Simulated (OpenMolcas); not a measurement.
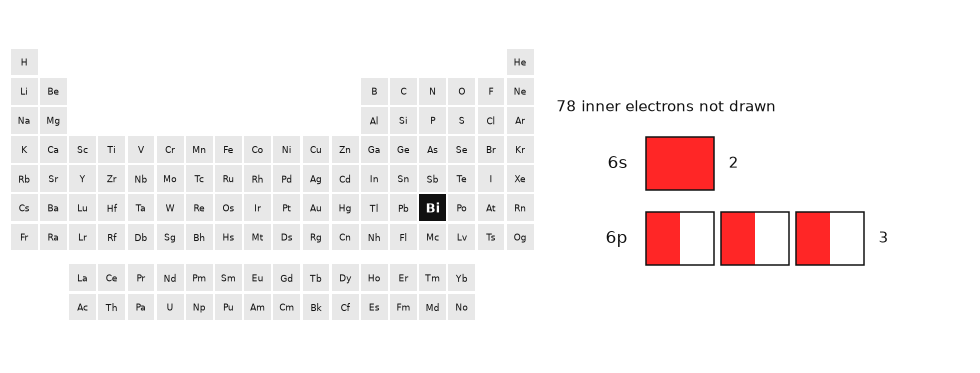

Left, the place of bismuth in the periodic table; right, the outer shells of the leading configuration of the lowest level: a box for each of the 2l + 1 orbitals, shaded by the share of the shell that is filled, with the electron count at the right.

## Multiconfigurational calculation, with input and output: Bi

Bi. Computed at this level: state-averaged CASSCF, active space 3 electrons in the shell 6p, basis ANO-RCC-VTZP, DKH2 scalar Hamiltonian, spin-orbit coupling by RASSI with atomic mean-field integrals (OpenMolcas).

### Input
```
&GATEWAY
Coord
1

Bi 0.0 0.0 0.0
Basis=ANO-RCC-VTZP
Group=XYZ
NoMove
AngMom=0.0 0.0 0.0
AMFI
&SEWARD
&RASSCF
FileOrb=start.orb
Symmetry=2
Spin=4
nActEl=3 0 0
Inactive=21 19
Ras2=0 3
CIRoot=1 1 1
SDav=1
CIMx=300
Iter=120 100
PrWF=0.3
OrbListing=Nothing
MaxOrb=0
Atom
>>> COPY $Project.JobIph JOB001
&RASSCF
FileOrb=start.orb
Symmetry=2
Spin=2
nActEl=3 0 0
Inactive=21 19
Ras2=0 3
CIRoot=8 8 1
SDav=8
CIMx=300
Iter=120 100
PrWF=0.3
OrbListing=Nothing
MaxOrb=0
Atom
>>> COPY $Project.JobIph JOB002
&RASSI
NrOfJobIphs=2 1 8
1
1 2 3 4 5 6 7 8
IphNames
JOB001
JOB002
EJob
SpinOrbit
DIPRint=1.0
SOCoupling=1000.0
Subsets=2
MEES
Property=10
'ANGMOM' 1 'ANGMOM' 2 'ANGMOM' 3 'MLTPL  1' 1 'MLTPL  1' 2 'MLTPL  1' 3
'AMFI' 1 'AMFI' 2 'AMFI' 3 'MLTPL  2' 6
SOProperty=3
'ANGMOM' 1 'ANGMOM' 2 'ANGMOM' 3
```

The file start.orb holds starting orbitals from an earlier step. A driver script formed the levels outside the program, from RASSI's spin-orbit matrix and the active-space energies, averaged over the components of each term or state.

Command:
```bash
OMP_NUM_THREADS=1 MOLCAS_MEM=2252 MOLCAS_PROJECT=a pymolcas a.inp > a.log  # once for each step of the input, in one work folder
```

### Log (extracts)
```
--- SEWARD ---
Basis set label: BI.ANO-RCC...8S7P5D3F2G.

      Electronic valence basis set:
      ------------------
      Associated Effective Charge  83.000000 au
      Associated Actual Charge     83.000000 au
      Nuclear Model: Point charge

      Shell  nPrim  nBasis  Cartesian Spherical Contaminant
         s      25       8        X
         p      22       7        X
         d      16       5                 X
         f      12       3                 X
         g       4       2                 X
                  Relativistic Douglas-Kroll-Hess integrals:
                    - DKH order of Hamiltonian: 2
                    - DKH order of Properties : 0
                  Atomic mean-field integrals
--- RASSCF ---
Wave function specifications:
      -----------------------------

      Number of closed shell electrons          80
      Number of electrons in active shells       3
      Max number of holes in RAS1 space          0
      Max nr of electrons in RAS3 space          0
      Number of inactive orbitals               40
      Number of active orbitals                  3
      Number of secondary orbitals              50
      Spin quantum number                      1.5
      State symmetry                             2
Orbital specifications:
      -----------------------

      Symmetry species                           1   2
                                                ag  au
      Frozen orbitals                            0   0
      Inactive orbitals                         21  19
      Active orbitals                            0   3
      RAS1 orbitals                              0   0
      RAS2 orbitals                              0   3
      RAS3 orbitals                              0   0
      Secondary orbitals                        30  20
      Deleted orbitals                           0   0
      Number of basis functions                 51  42
      Number of CSFs                             1
      Number of root(s) required                 1
      Iter CI   SX   CI       RASSCF       Energy    max ROT     max BLB   max BLB  Level Ln srch  Step   QN
          iter iter root      energy       change     param      element    value   shift minimum  type update
 Nr of preliminary CI iterations:   1
      Total energies have been shifted. Add               -21000.00 au
        1   1    9    1  -509.88155401    0.00E+00  -1.02E-02   20  26 2  9.13E-03*  0.00   0.00    SX    NO
        2   1    9    1  -509.88185516   -3.01E-04* -7.03E-04   17  30 1 -1.80E-03*  0.00   0.00    SX    NO
        3   1    9    1  -509.88185994   -4.78E-06* -3.34E-04   21  22 1 -8.43E-04*  0.00   0.00    SX    NO
        4   1    8    1  -509.88186056   -6.20E-07*  2.01E-04   17  25 1  4.41E-04*  0.00   0.00    SX    NO
        5   1    9    1  -509.88186077   -2.04E-07*  7.78E-05   12  31 2 -2.82E-04*  0.00   0.61    QN   YES
        6   1    6    1  -509.88186092   -1.49E-07*  8.23E-06   21  22 1 -1.77E-05   0.00   1.00    QN   YES
        7   1    4    1  -509.88186092   -2.26E-10   3.19E-06   21  22 1 -4.87E-06   0.00   1.29    QN   YES
      Convergence after  7 iterations
        8   1    4    1  -509.88186092    7.28E-12   3.19E-06   21  22 1  1.75E-07   0.00   1.29    QN   YES
      Natural orbitals and occupation numbers for root  1
      sym 2:   1.000000   1.000000   1.000000
::    RASSCF root number  1 Total energy: -21509.88186092
--- RASSCF ---
Wave function specifications:
      -----------------------------

      Number of closed shell electrons          80
      Number of electrons in active shells       3
      Max number of holes in RAS1 space          0
      Max nr of electrons in RAS3 space          0
      Number of inactive orbitals               40
      Number of active orbitals                  3
      Number of secondary orbitals              50
      Spin quantum number                      0.5
      State symmetry                             2
Orbital specifications:
      -----------------------

      Symmetry species                           1   2
                                                ag  au
      Frozen orbitals                            0   0
      Inactive orbitals                         21  19
      Active orbitals                            0   3
      RAS1 orbitals                              0   0
      RAS2 orbitals                              0   3
      RAS3 orbitals                              0   0
      Secondary orbitals                        30  20
      Deleted orbitals                           0   0
      Number of basis functions                 51  42
      Number of CSFs                             8
      Number of root(s) required                 8
      Iter CI   SX   CI       RASSCF       Energy    max ROT     max BLB   max BLB  Level Ln srch  Step   QN
          iter iter root      energy       change     param      element    value   shift minimum  type update
 Nr of preliminary CI iterations:   1
      Total energies have been shifted. Add               -21000.00 au
        1   1    6    0  -509.80956146    0.00E+00  -3.09E-02   20  23 2 -8.84E-03*  0.00   0.00    SX    NO
        2   1    9    0  -509.81063306   -1.07E-03*  3.27E-03   21  22 1  7.14E-03*  0.00   0.00    SX    NO
        3   1    9    0  -509.81066608   -3.30E-05*  1.80E-03   19  27 1 -2.29E-03*  0.00   0.00    SX    NO
        4   1    9    0  -509.81067203   -5.95E-06*  7.72E-04   19  27 1  1.49E-03*  0.00   0.00    SX    NO
        5   1    9    0  -509.81067429   -2.26E-06*  3.13E-04   19  27 1 -9.77E-04*  0.00   0.60    QN   YES
        6   1    6    0  -509.81067603   -1.74E-06*  1.36E-05   21  22 1  2.79E-05   0.00   1.00    QN   YES
        7   1    4    0  -509.81067603   -7.75E-10   6.03E-06   21  22 1  9.34E-06   0.00   1.24    QN   YES
      Convergence after  7 iterations
        8   1    4    0  -509.81067603   -5.82E-11   6.03E-06   12  32 1  4.11E-07   0.00   1.24    QN   YES
      Natural orbitals and occupation numbers for root  1
      sym 2:   1.000000   1.000000   1.000000
      Natural orbitals and occupation numbers for root  2
      sym 2:   1.000000   1.000000   1.000000
      Natural orbitals and occupation numbers for root  3
      sym 2:   1.000000   1.000000   1.000000
::    RASSCF root number  1 Total energy: -21509.82468614
::    RASSCF root number  2 Total energy: -21509.82468614
::    RASSCF root number  3 Total energy: -21509.82468614
::    RASSCF root number  4 Total energy: -21509.82468614
::    RASSCF root number  5 Total energy: -21509.82468614
::    RASSCF root number  6 Total energy: -21509.78732586
::    RASSCF root number  7 Total energy: -21509.78732586
::    RASSCF root number  8 Total energy: -21509.78732586
--- RASSI ---
SPIN-FREE ENERGIES:
  (Shifted by EMIN (a.u.) =     -21509.8818609171)

 SF State       Relative EMIN(au)   Rel lowest level(eV)    D:o, cm**(-1)      L_eff

     1             0.0000000000        0.0000000000              0.0000         0.0
     2             0.0571747789        1.5558049919          12548.4135         2.0
     3             0.0571747789        1.5558049919          12548.4135         2.0
     4             0.0571747789        1.5558049919          12548.4135         2.0
     5             0.0571747789        1.5558049919          12548.4135         2.0
     6             0.0571747789        1.5558049919          12548.4135         2.0
     7             0.0945350567        2.5724299418          20748.0467         1.0
     8             0.0945350567        2.5724299418          20748.0467         1.0
     9             0.0945350567        2.5724299418          20748.0467         1.0
     Dipole printing threshold changed to   1.00000000E+00
Eigenvalues of complex Hamiltonian:
   -----------------------------------
  (Shifted by EMIN (a.u.) =     -21509.8818609171)

 SO State       Relative EMIN(au)   Rel lowest level(eV)    D:o, cm**(-1)     J-value

     1            -0.0177040074        0.0000000000              0.0000         1.3
     2            -0.0177040073        0.0000000014              0.0000         1.0
     3            -0.0177040074        0.0000000000              0.0000         1.3
     4            -0.0177040073        0.0000000014              0.0000         1.0
     5             0.0377046207        1.5077455800          12160.7882         1.0
     6             0.0377046207        1.5077455800          12160.7882         1.0
     7             0.0377046209        1.5077455853          12160.7883         1.3
     8             0.0377046209        1.5077455853          12160.7883         1.3
     9             0.0571747789        2.0375555748          16433.9940         1.5
    10             0.0571747789        2.0375555748          16433.9940         2.3
    11             0.0571747789        2.0375555748          16433.9940         1.9
    12             0.0571747789        2.0375555748          16433.9940         2.0
    13             0.0571747789        2.0375555748          16433.9940         1.7
    14             0.0571747789        2.0375555748          16433.9940         2.3
    15             0.0945350567        3.0541805248          24633.6272         0.4
    16             0.0945350567        3.0541805248          24633.6272         0.4
    17             0.1317092221        4.0657410973          32792.4135         1.3
    18             0.1317092221        4.0657410973          32792.4135         1.3
    19             0.1317092222        4.0657411012          32792.4135         1.0
    20             0.1317092222        4.0657411012          32792.4135         1.0
Weights of the five most important spin-orbit-free states for each spin-orbit state.

 SO State  Total energy (au)           Spin-free states, spin, and weights
 -------------------------------------------------------------------------------------------------------
    1        -0.017704       1 1.5  0.7856    9 0.5  0.0801    8 0.5  0.0800    3 0.5  0.0217    2 0.5  0.0216
    2        -0.017704       1 1.5  0.7856    7 0.5  0.1067    8 0.5  0.0268    9 0.5  0.0266    6 0.5  0.0217
    3        -0.017704       1 1.5  0.7856    8 0.5  0.0801    9 0.5  0.0800    3 0.5  0.0217    2 0.5  0.0216
    4        -0.017704       1 1.5  0.7856    7 0.5  0.1067    9 0.5  0.0269    8 0.5  0.0265    6 0.5  0.0217
    5         0.037705       6 0.5  0.2824    4 0.5  0.2116    5 0.5  0.2115    1 1.5  0.1524    7 0.5  0.0940
    6         0.037705       6 0.5  0.2824    4 0.5  0.2117    5 0.5  0.2115    1 1.5  0.1524    7 0.5  0.0940
    7         0.037705       3 0.5  0.2826    2 0.5  0.2817    1 1.5  0.1524    5 0.5  0.0711    4 0.5  0.0710
    8         0.037705       3 0.5  0.2826    2 0.5  0.2817    1 1.5  0.1524    5 0.5  0.0711    4 0.5  0.0710
    9         0.057175       6 0.5  0.5555    4 0.5  0.3445    5 0.5  0.0807    2 0.5  0.0106    3 0.5  0.0088
   10         0.057175       3 0.5  0.4765    2 0.5  0.4596    5 0.5  0.0381    4 0.5  0.0257    6 0.5  0.0002
   11         0.057175       6 0.5  0.5364    5 0.5  0.3872    4 0.5  0.0542    2 0.5  0.0117    3 0.5  0.0105
   12         0.057175       5 0.5  0.4827    4 0.5  0.2281    2 0.5  0.1302    3 0.5  0.1147    6 0.5  0.0442
```

### Spin-orbit levels, grouped by J and assigned

| Configuration | Level | E (cm⁻¹) | LS purity (%) | Landé g |
| --- | --- | --- | --- | --- |
| 6p³ | ⁴S°₃/₂ | 0 | 79 | 1.830 |
| 6p³ | ²D°₃/₂ | 12,160 | 71 | 1.058 |
| 6p³ | ²D°₅/₂ | 16,430 | 100 | 1.200 |
| 6p³ | ²P°₁/₂ | 24,630 | 100 | 0.666 |
| 6p³ | ²P°₃/₂ | 32,790 | 70 | 1.248 |

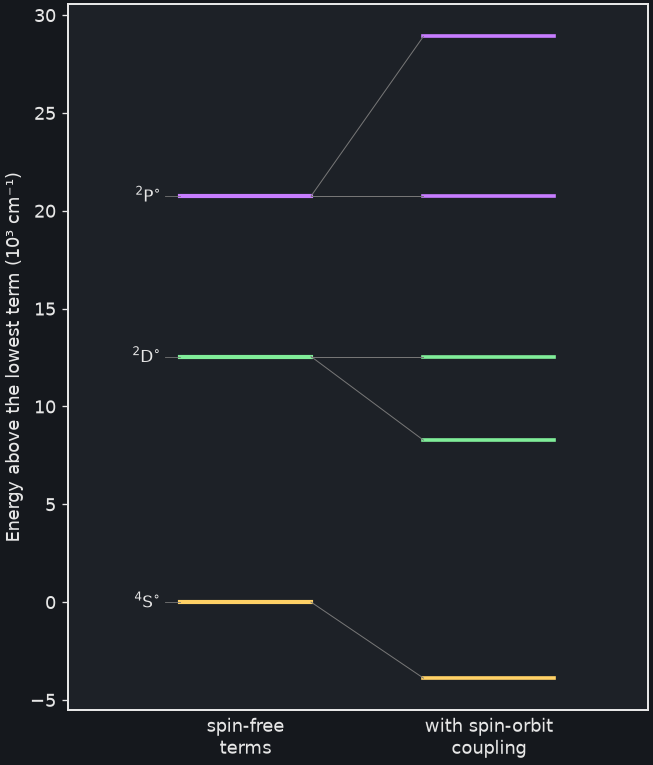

Terms of neutral bismuth without and with spin-orbit coupling; the J values are left off. ⁴S° (at 0) gives the one level J = 3/2; ²D° (at 12,500 cm⁻¹) splits over 4,270 cm⁻¹ into J = 3/2, 5/2 from the bottom up (normal); ²P° (at 20,700 cm⁻¹) splits over 8,160 cm⁻¹ into J = 1/2, 3/2 from the bottom up (normal). The ground level lies 3,890 cm⁻¹ below the lowest term.

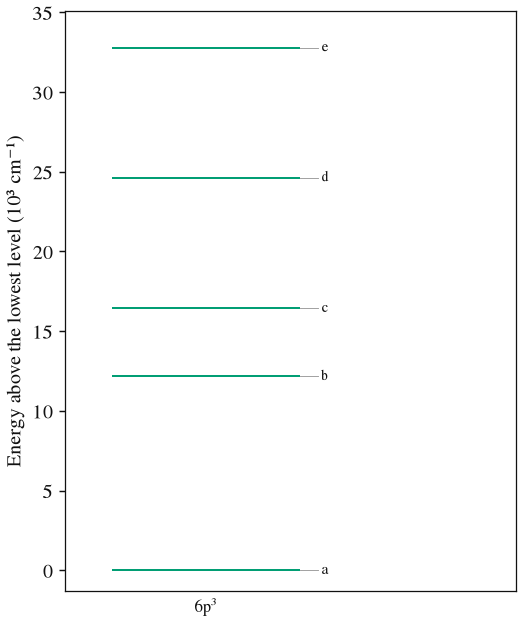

The lowest computed levels of Bi I (neutral bismuth), 5 of them lettered. a: 6p³ ⁴S°₃/₂ at 0; b: 6p³ ²D°₃/₂ at 12,200 cm⁻¹; c: 6p³ ²D°₅/₂ at 16,400 cm⁻¹; d: 6p³ ²P°₁/₂ at 24,600 cm⁻¹; e: 6p³ ²P°₃/₂ at 32,800 cm⁻¹.

### Results in brief

- outcome: converged
- lowest level: 6p³ ⁴S°₃/₂
- first excited level: 6p³ ²D°₃/₂, 12,161 cm⁻¹
- energy of the lowest spin-free term: −21509.88186 hartree
- energy of the lowest spin-orbit level: −21509.89956 hartree
- largest spread among components of a term: 0.0 cm⁻¹
- hardware: 1 CPU thread, shared host
- wall time: 4.2 s

### Notes

Without dynamic correlation the splittings between terms come out too large, often by 20 to 50 %. Caveats: spin-orbit splittings of 6p ions too small; some levels are strong mixtures of terms (leading term under 70 %); only configurations of the active space are included.
